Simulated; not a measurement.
## Molecular dynamics of AlAsH6O3 (part 1 of 3)

The run: molecular dynamics of AlAsH6O3. Method and program: RKS PBE/6-31G*.

The geometry comes from this level: PBE0-D4/def2-TZVP. Figures and captions count atoms from 1; the log counts them from 0 in places.

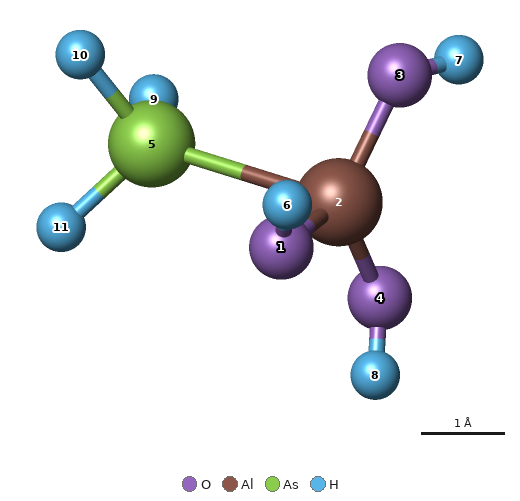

Fig. 1: The input geometry (ball-and-stick view, seen at a tilt; atoms are numbered from 1 in the order of the input). Sticks mark near contacts.

**The input**
```yaml
crystal:
  periodic: [false, false, false]
  atoms:
    - {symbol: O, position_ang: [-1.982956, -0.183211, 0.564510]}
    - {symbol: Al, position_ang: [-0.331100, -0.599111, 0.704707]}
    - {symbol: O, position_ang: [0.570244, 0.069031, 1.994146]}
    - {symbol: O, position_ang: [0.199059, -2.071686, 0.018120]}
    - {symbol: As, position_ang: [0.583793, 1.012734, -1.206818]}
    - {symbol: H, position_ang: [-2.407113, 0.365199, 1.221989]}
    - {symbol: H, position_ang: [1.320179, -0.396351, 2.360093]}
    - {symbol: H, position_ang: [-0.421753, -2.674846, -0.386454]}
    - {symbol: H, position_ang: [2.052228, 1.024275, -1.551091]}
    - {symbol: H, position_ang: [0.415453, 2.506204, -1.079930]}
    - {symbol: H, position_ang: [0.067268, 0.890763, -2.618672]}
basis:
  gaussian: {orbitals: "6-31G*"}
hamiltonian: {xc: {name: PBE}}
md: {timestep: 0.5 fs, n_steps: 50, ensemble: nve, temperature: 1000, initial_velocities: maxwell_boltzmann, seed: 127}
```

Run on 4 threads of Arm Neoverse V2, 23 GiB of memory available, shared host.

Launch command:
```bash
dft run in.yaml --threads 4 --pin off --events-out ev --progress --plain --max-ram 11315MiB
```

**Log**
```
Functional definition: PBE
  name "PBE"
  cite "Perdew, Burke & Ernzerhof, Phys. Rev. Lett. 77, 3865 (1996) doi:10.1103/PhysRevLett.77.3865"
  parent pbe
  parameter kappa = 0.804
  parameter beta = 0.06672455060314922
  exchange = pbe_x(kappa = kappa, mu = beta*pi^2/3)
  correlation = pbe_c(beta = beta)
1260 factors; their error is unknown
mean field evaluation 1: about -73635.4990 eV, gradient 1.0e2 eV
mean field evaluation 2: about -73448.4332 eV, gradient 2.7e2 eV
mean field evaluation 4: about -73652.4497 eV, gradient 1.7e1 eV
mean field evaluation 8: about -73652.9882 eV, gradient 2.7e-1 eV
mean field evaluation 16: about -73652.9084 eV, gradient 9.8e-5 eV
mean field -73652.90844528 eV, -2706.6944616298 hartree, gradient 2.7e-5 eV, S^2 0.000000; 0 other end points of the search recorded, 0 dependent functions left out
the calculation of the forces begins
reference -73652.90849877 eV, -2706.6944635955 hartree; 38, 38 occupied and 73, 73 virtual orbitals, 1260 factors
md step     0: t =     0.00 fs  T =  1000.0 K  F+E_penalty+E_count = -73652.90844528 eV  E_kin = 1.163340 eV  conserved = -73651.74510529 eV  (27 SCF iters)
these checks for a lower state are left out or cut short: starts, cluster_reference, orbital_swaps, neighbouring_geometries, increment
1260 factors; their error is unknown
mean field -73652.89830445 eV, -2706.6940889609 hartree, gradient 7.0e-5 eV, S^2 0.000000; 0 other end points of the search recorded, 0 dependent functions left out
the calculation of the forces begins
reference -73652.89835787 eV, -2706.6940909243 hartree; 38, 38 occupied and 73, 73 virtual orbitals, 1260 factors
md step     1: t =     0.50 fs  T =   991.9 K  F+E_penalty+E_count = -73652.89830445 eV  E_kin = 1.153966 eV  conserved = -73651.74433877 eV  (26 SCF iters)
[... from here on the SCF iterations and repeated set-up lines of each step are left out, up to the last step ...]
md step     2: t =     1.00 fs  T =   976.8 K  F+E_penalty+E_count = -73652.88010294 eV  E_kin = 1.136305 eV  conserved = -73651.74379823 eV  (26 SCF iters)
md step     3: t =     1.50 fs  T =   960.7 K  F+E_penalty+E_count = -73652.86139336 eV  E_kin = 1.117614 eV  conserved = -73651.74377893 eV  (26 SCF iters)
md step     4: t =     2.00 fs  T =   944.1 K  F+E_penalty+E_count = -73652.84249711 eV  E_kin = 1.098338 eV  conserved = -73651.74415941 eV  (26 SCF iters)
md step     5: t =     2.50 fs  T =   922.9 K  F+E_penalty+E_count = -73652.81818159 eV  E_kin = 1.073639 eV  conserved = -73651.74454236 eV  (26 SCF iters)
md step     6: t =     3.00 fs  T =   892.9 K  F+E_penalty+E_count = -73652.78330809 eV  E_kin = 1.038703 eV  conserved = -73651.74460511 eV  (26 SCF iters)
md step     7: t =     3.50 fs  T =   853.8 K  F+E_penalty+E_count = -73652.73753325 eV  E_kin = 0.993236 eV  conserved = -73651.74429712 eV  (28 SCF iters)
md step     8: t =     4.00 fs  T =   810.0 K  F+E_penalty+E_count = -73652.68613327 eV  E_kin = 0.942356 eV  conserved = -73651.74377762 eV  (29 SCF iters)
md step     9: t =     4.50 fs  T =   768.8 K  F+E_penalty+E_count = -73652.63762267 eV  E_kin = 0.894355 eV  conserved = -73651.74326720 eV  (29 SCF iters)
md step    10: t =     5.00 fs  T =   737.0 K  F+E_penalty+E_count = -73652.60035620 eV  E_kin = 0.857421 eV  conserved = -73651.74293498 eV  (28 SCF iters)
md step    11: t =     5.50 fs  T =   719.4 K  F+E_penalty+E_count = -73652.57980746 eV  E_kin = 0.836940 eV  conserved = -73651.74286716 eV  (28 SCF iters)
md step    12: t =     6.00 fs  T =   717.0 K  F+E_penalty+E_count = -73652.57713430 eV  E_kin = 0.834061 eV  conserved = -73651.74307369 eV  (28 SCF iters)
md step    13: t =     6.50 fs  T =   726.8 K  F+E_penalty+E_count = -73652.58900276 eV  E_kin = 0.845502 eV  conserved = -73651.74350033 eV  (28 SCF iters)
md step    14: t =     7.00 fs  T =   743.1 K  F+E_penalty+E_count = -73652.60847134 eV  E_kin = 0.864429 eV  conserved = -73651.74404275 eV  (28 SCF iters)
md step    15: t =     7.50 fs  T =   758.3 K  F+E_penalty+E_count = -73652.62674297 eV  E_kin = 0.882190 eV  conserved = -73651.74455265 eV  (28 SCF iters)
md step    16: t =     8.00 fs  T =   765.7 K  F+E_penalty+E_count = -73652.63559509 eV  E_kin = 0.890735 eV  conserved = -73651.74485967 eV  (28 SCF iters)
md step    17: t =     8.50 fs  T =   760.9 K  F+E_penalty+E_count = -73652.63006068 eV  E_kin = 0.885230 eV  conserved = -73651.74483071 eV  (29 SCF iters)
md step    18: t =     9.00 fs  T =   744.4 K  F+E_penalty+E_count = -73652.61043641 eV  E_kin = 0.865979 eV  conserved = -73651.74445754 eV  (27 SCF iters)
md step    19: t =     9.50 fs  T =   720.7 K  F+E_penalty+E_count = -73652.58230218 eV  E_kin = 0.838381 eV  conserved = -73651.74392111 eV  (30 SCF iters)
md step    20: t =    10.00 fs  T =   696.4 K  F+E_penalty+E_count = -73652.55373027 eV  E_kin = 0.810206 eV  conserved = -73651.74352427 eV  (27 SCF iters)
md step    21: t =    10.50 fs  T =   676.8 K  F+E_penalty+E_count = -73652.53081069 eV  E_kin = 0.787336 eV  conserved = -73651.74347515 eV  (27 SCF iters)
md step    22: t =    11.00 fs  T =   662.7 K  F+E_penalty+E_count = -73652.51465222 eV  E_kin = 0.770951 eV  conserved = -73651.74370152 eV  (27 SCF iters)
md step    23: t =    11.50 fs  T =   652.0 K  F+E_penalty+E_count = -73652.50238885 eV  E_kin = 0.758460 eV  conserved = -73651.74392906 eV  (27 SCF iters)
md step    24: t =    12.00 fs  T =   642.2 K  F+E_penalty+E_count = -73652.49108395 eV  E_kin = 0.747139 eV  conserved = -73651.74394496 eV  (27 SCF iters)
md step    25: t =    12.50 fs  T =   633.6 K  F+E_penalty+E_count = -73652.48081865 eV  E_kin = 0.737057 eV  conserved = -73651.74376182 eV  (27 SCF iters)
md step    26: t =    13.00 fs  T =   628.4 K  F+E_penalty+E_count = -73652.47459513 eV  E_kin = 0.731047 eV  conserved = -73651.74354776 eV  (27 SCF iters)
md step    27: t =    13.50 fs  T =   629.6 K  F+E_penalty+E_count = -73652.47590545 eV  E_kin = 0.732443 eV  conserved = -73651.74346250 eV  (27 SCF iters)
md step    28: t =    14.00 fs  T =   638.4 K  F+E_penalty+E_count = -73652.48627393 eV  E_kin = 0.742708 eV  conserved = -73651.74356572 eV  (27 SCF iters)
md step    29: t =    14.50 fs  T =   653.6 K  F+E_penalty+E_count = -73652.50421594 eV  E_kin = 0.760391 eV  conserved = -73651.74382475 eV  (27 SCF iters)
md step    30: t =    15.00 fs  T =   671.7 K  F+E_penalty+E_count = -73652.52562337 eV  E_kin = 0.781460 eV  conserved = -73651.74416381 eV  (27 SCF iters)
md step    31: t =    15.50 fs  T =   688.0 K  F+E_penalty+E_count = -73652.54490501 eV  E_kin = 0.800402 eV  conserved = -73651.74450312 eV  (27 SCF iters)
md step    32: t =    16.00 fs  T =   697.6 K  F+E_penalty+E_count = -73652.55631343 eV  E_kin = 0.811547 eV  conserved = -73651.74476611 eV  (28 SCF iters)
md step    33: t =    16.50 fs  T =   696.6 K  F+E_penalty+E_count = -73652.55525473 eV  E_kin = 0.810372 eV  conserved = -73651.74488274 eV  (27 SCF iters)
md step    34: t =    17.00 fs  T =   683.1 K  F+E_penalty+E_count = -73652.53949853 eV  E_kin = 0.794702 eV  conserved = -73651.74479652 eV  (27 SCF iters)
md step    35: t =    17.50 fs  T =   658.1 K  F+E_penalty+E_count = -73652.51011306 eV  E_kin = 0.765626 eV  conserved = -73651.74448681 eV  (27 SCF iters)
md step    36: t =    18.00 fs  T =   625.6 K  F+E_penalty+E_count = -73652.47175972 eV  E_kin = 0.727762 eV  conserved = -73651.74399731 eV  (28 SCF iters)
md step    37: t =    18.50 fs  T =   591.8 K  F+E_penalty+E_count = -73652.43191941 eV  E_kin = 0.688459 eV  conserved = -73651.74346001 eV  (29 SCF iters)
md step    38: t =    19.00 fs  T =   563.6 K  F+E_penalty+E_count = -73652.39876543 eV  E_kin = 0.655686 eV  conserved = -73651.74307945 eV  (30 SCF iters)
md step    39: t =    19.50 fs  T =   545.8 K  F+E_penalty+E_count = -73652.37799138 eV  E_kin = 0.634946 eV  conserved = -73651.74304567 eV  (29 SCF iters)
md step    40: t =    20.00 fs  T =   538.6 K  F+E_penalty+E_count = -73652.37001401 eV  E_kin = 0.626632 eV  conserved = -73651.74338178 eV  (29 SCF iters)
md step    41: t =    20.50 fs  T =   538.0 K  F+E_penalty+E_count = -73652.36974265 eV  E_kin = 0.625868 eV  conserved = -73651.74387437 eV  (30 SCF iters)
md step    42: t =    21.00 fs  T =   537.7 K  F+E_penalty+E_count = -73652.36975730 eV  E_kin = 0.625537 eV  conserved = -73651.74422045 eV  (29 SCF iters)
md step    43: t =    21.50 fs  T =   533.4 K  F+E_penalty+E_count = -73652.36479376 eV  E_kin = 0.620542 eV  conserved = -73651.74425192 eV  (29 SCF iters)
md step    44: t =    22.00 fs  T =   524.6 K  F+E_penalty+E_count = -73652.35431455 eV  E_kin = 0.610296 eV  conserved = -73651.74401812 eV  (29 SCF iters)
md step    45: t =    22.50 fs  T =   514.2 K  F+E_penalty+E_count = -73652.34186716 eV  E_kin = 0.598165 eV  conserved = -73651.74370179 eV  (30 SCF iters)
md step    46: t =    23.00 fs  T =   506.2 K  F+E_penalty+E_count = -73652.33237893 eV  E_kin = 0.588891 eV  conserved = -73651.74348812 eV  (29 SCF iters)
md step    47: t =    23.50 fs  T =   503.6 K  F+E_penalty+E_count = -73652.32930849 eV  E_kin = 0.585824 eV  conserved = -73651.74348401 eV  (29 SCF iters)
md step    48: t =    24.00 fs  T =   506.5 K  F+E_penalty+E_count = -73652.33292238 eV  E_kin = 0.589221 eV  conserved = -73651.74370156 eV  (30 SCF iters)
md step    49: t =    24.50 fs  T =   512.3 K  F+E_penalty+E_count = -73652.34006916 eV  E_kin = 0.596001 eV  conserved = -73651.74406858 eV  (29 SCF iters)
these checks for a lower state are left out or cut short: starts, cluster_reference, orbital_swaps, neighbouring_geometries, increment
1260 factors; their error is unknown
mean field -73652.34529619 eV, -2706.6737662823 hartree, gradient 1.3e-5 eV, S^2 0.000000; 0 other end points of the search recorded, 0 dependent functions left out
the calculation of the forces begins
reference -73652.34534862 eV, -2706.6737682090 hartree; 38, 38 occupied and 73, 73 virtual orbitals, 1260 factors
1260 factors; their error is unknown
mean field -73652.34529619 eV, -2706.6737662823 hartree, gradient 1.3e-5 eV, S^2 0.000000; 1 other end points of the search recorded, 0 dependent functions left out
the calculation of the forces begins
reference -73652.34534862 eV, -2706.6737682090 hartree; 38, 38 occupied and 73, 73 virtual orbitals, 1260 factors
md step    50: t =    25.00 fs  T =   516.5 K  F+E_penalty+E_count = -73652.34529619 eV  E_kin = 0.600841 eV  conserved = -73651.74445559 eV  (30 SCF iters)
```

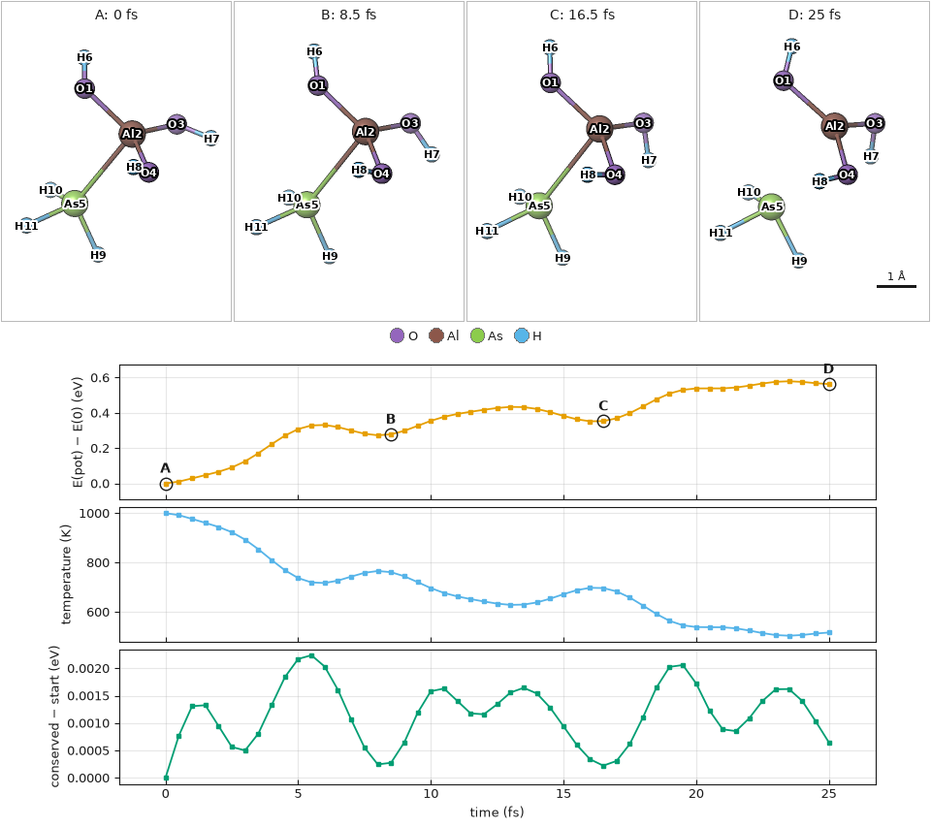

Fig. 2: Frames of the molecular dynamics (ball-and-stick, seen at a tilt) above the curves, on which the letters mark them. The trajectory kept here has 51 frames over 25 fs. The temperature starts at 1000 K, ranges from 504 to 1000 K and averages 590 K over the second half. The potential energy ends 0.563 eV above its first value. The conserved quantity stays within 0.0022 eV. After an unweighted best fit of the last frame on the first, the root-mean-square displacement is 0.46 Å, and H7 has moved furthest (1.11 Å).

```
Total energy: -73652.34534862 eV, -2706.6737682090 hartree
Atom 0 at    -2.147824    -0.232683     0.691152 Å, force     0.589584    -0.438951     0.534082 eV/Å
Atom 1 at    -0.456764    -0.737157     0.879820 Å, force     0.274065    -0.230650    -1.239290 eV/Å
Atom 2 at     0.575465     0.112628     2.024243 Å, force     0.857466     0.417726    -1.022515 eV/Å
Atom 3 at     0.225914    -2.148990    -0.036345 Å, force    -0.450110     1.212988     0.989467 eV/Å
Atom 4 at     0.652149     1.064174    -1.275381 Å, force    -0.400793     0.415382     0.131875 eV/Å
Atom 5 at    -2.560678     0.094403     1.522522 Å, force     0.186739    -0.039000    -0.358817 eV/Å
Atom 6 at     1.326387     0.568205     1.513081 Å, force    -1.120100    -0.835270     1.001507 eV/Å
Atom 7 at    -0.280071    -2.429951    -0.818472 Å, force    -0.217518    -0.003198    -0.002059 eV/Å
Atom 8 at     2.130829     0.775827    -1.664277 Å, force    -0.170616     0.599801     0.258918 eV/Å
Atom 9 at     0.521649     2.646311    -1.084423 Å, force     0.680048    -0.862396    -0.023729 eV/Å
Atom 10 at     0.278825     1.252432    -2.737064 Å, force    -0.228766    -0.236432    -0.269440 eV/Å
Dipole moment:     0.057766     0.405945    -0.439874 e Å
```

**Trajectory as extended XYZ (Å, eV, eV/Å), 51 frames, from step=0 to step=50**
```
11
Properties=species:S:1:pos:R:3:forces:R:3 step=0 time_fs=0.0 energy=-73652.90844 temperature=1000.0
O    -1.9830   -0.1832    0.5645   -0.3816  -0.3156  -0.7359
Al   -0.3311   -0.5991    0.7047    0.0430   0.0748  -0.0889
O     0.5702    0.0690    1.9941   -0.2856   0.8032   0.2492
O     0.1991   -2.0717    0.0181    0.8800  -0.1113   0.0389
As    0.5838    1.0127   -1.2068   -0.2481  -0.4377   0.5185
H    -2.4071    0.3652    1.2220   -0.3070   0.4896   0.6143
H     1.3202   -0.3964    2.3601    0.6515  -0.4645   0.2701
H    -0.4218   -2.6748   -0.3865   -0.6027  -0.4818  -0.3431
H     2.0522    1.0243   -1.5511    0.3519   0.0462  -0.1308
H     0.4155    2.5062   -1.0799   -0.0101   0.3777  -0.0253
H     0.0673    0.8908   -2.6187   -0.0912   0.0193  -0.3669
11
Properties=species:S:1:pos:R:3:forces:R:3 step=1 time_fs=0.5 energy=-73652.89830 temperature=991.9
O    -1.9851   -0.1832    0.5686   -0.2175  -0.5103  -0.9625
Al   -0.3352   -0.6037    0.7064    0.1254   0.1931   0.0445
O     0.5708    0.0714    1.9976   -0.7744   0.9372  -0.0328
O     0.2005   -2.0729    0.0175    0.7836  -0.1960  -0.0070
As    0.5851    1.0138   -1.2081   -0.3388  -0.6225   0.1090
H    -2.4214    0.3561    1.2171   -0.4478   0.6627   0.8306
H     1.3358   -0.3754    2.3327    1.0573  -0.6744   0.4248
H    -0.4254   -2.6673   -0.3977   -0.5183  -0.4102  -0.3013
H     2.0558    1.0390   -1.5484    0.3293  -0.0109  -0.1452
H     0.4395    2.5011   -1.0780   -0.0868   0.5441  -0.0209
H     0.0574    0.8874   -2.6427    0.0880   0.0874   0.0607
11
Properties=species:S:1:pos:R:3:forces:R:3 step=2 time_fs=1.0 energy=-73652.88010 temperature=976.8
O    -1.9874   -0.1833    0.5725   -0.1285  -0.6051  -1.0723
Al   -0.3393   -0.6083    0.7081    0.2038   0.3042   0.1742
O     0.5712    0.0738    2.0010   -1.0573   0.9425  -0.1896
O     0.2020   -2.0741    0.0169    0.6205  -0.3412  -0.1017
As    0.5864    1.0149   -1.2093   -0.4005  -0.7765  -0.2514
H    -2.4368    0.3486    1.2142   -0.5142   0.7351   0.9281
H     1.3539   -0.3561    2.3064    1.2607  -0.7499   0.4607
H    -0.4304   -2.6608   -0.4096   -0.3666  -0.2766  -0.2110
H     2.0602    1.0537   -1.5460    0.2917  -0.0690  -0.1552
H     0.4634    2.4973   -1.0761   -0.1572   0.6863  -0.0170
H     0.0477    0.8843   -2.6666    0.2475   0.1502   0.4351
11
Properties=species:S:1:pos:R:3:forces:R:3 step=3 time_fs=1.5 energy=-73652.86139 temperature=960.7
O    -1.9896   -0.1835    0.5763   -0.1386  -0.5862  -1.0480
Al   -0.3433   -0.6129    0.7099    0.2797   0.4070   0.2990
O     0.5714    0.0764    2.0043   -1.0698   0.8088  -0.2276
O     0.2036   -2.0753    0.0162    0.4139  -0.5195  -0.2306
As    0.5877    1.0159   -1.2105   -0.4328  -0.8878  -0.5548
H    -2.4533    0.3428    1.2134   -0.4831   0.6934   0.8893
H     1.3750   -0.3385    2.2812    1.1974  -0.6802   0.3855
H    -0.4362   -2.6549   -0.4220   -0.1711  -0.1075  -0.0866
H     2.0652    1.0682   -1.5440    0.2412  -0.1275  -0.1611
H     0.4868    2.4951   -1.0742   -0.2207   0.7931  -0.0146
H     0.0387    0.8815   -2.6894    0.3839   0.2064   0.7496
11
Properties=species:S:1:pos:R:3:forces:R:3 step=4 time_fs=2.0 energy=-73652.84250 temperature=944.1
O    -1.9919   -0.1837    0.5799   -0.2496  -0.4644  -0.9013
Al   -0.3474   -0.6174    0.7116    0.3545   0.5010   0.4179
O     0.5715    0.0792    2.0077   -0.8182   0.5639  -0.1845
O     0.2053   -2.0767    0.0156    0.1905  -0.7018  -0.3747
As    0.5890    1.0169   -1.2118   -0.4375  -0.9476  -0.7999
H    -2.4711    0.3387    1.2149   -0.3530   0.5486   0.7262
H     1.3990   -0.3226    2.2568    0.8733  -0.4938   0.2371
H    -0.4424   -2.6493   -0.4346    0.0404   0.0687   0.0530
H     2.0708    1.0824   -1.5424    0.1803  -0.1859  -0.1632
H     0.5098    2.4949   -1.0724   -0.2773   0.8559  -0.0147
H     0.0305    0.8792   -2.7105    0.4967   0.2552   1.0041
11
Properties=species:S:1:pos:R:3:forces:R:3 step=5 time_fs=2.5 energy=-73652.81818 temperature=922.9
O    -1.9942   -0.1840    0.5834   -0.4409  -0.2717  -0.6685
Al   -0.3514   -0.6219    0.7134    0.4289   0.5865   0.5305
O     0.5714    0.0820    2.0110   -0.3743   0.2604  -0.1116
O     0.2070   -2.0781    0.0148   -0.0242  -0.8624  -0.5147
As    0.5903    1.0178   -1.2131   -0.4180  -0.9513  -0.9892
H    -2.4897    0.3359    1.2180   -0.1439   0.3327   0.4757
H     1.4251   -0.3078    2.2331    0.3598  -0.2442   0.0663
H    -0.4485   -2.6435   -0.4471    0.2415   0.2273   0.1893
H     2.0769    1.0962   -1.5412    0.1117  -0.2433  -0.1621
H     0.5321    2.4967   -1.0706   -0.3277   0.8693  -0.0179
H     0.0236    0.8776   -2.7291    0.5869   0.2965   1.2022
```

Timing: the run behind this (11 atoms in its input) needed 61 s of wall time on 4 threads of Arm Neoverse V2. The machine was shared, and the program was a development build.
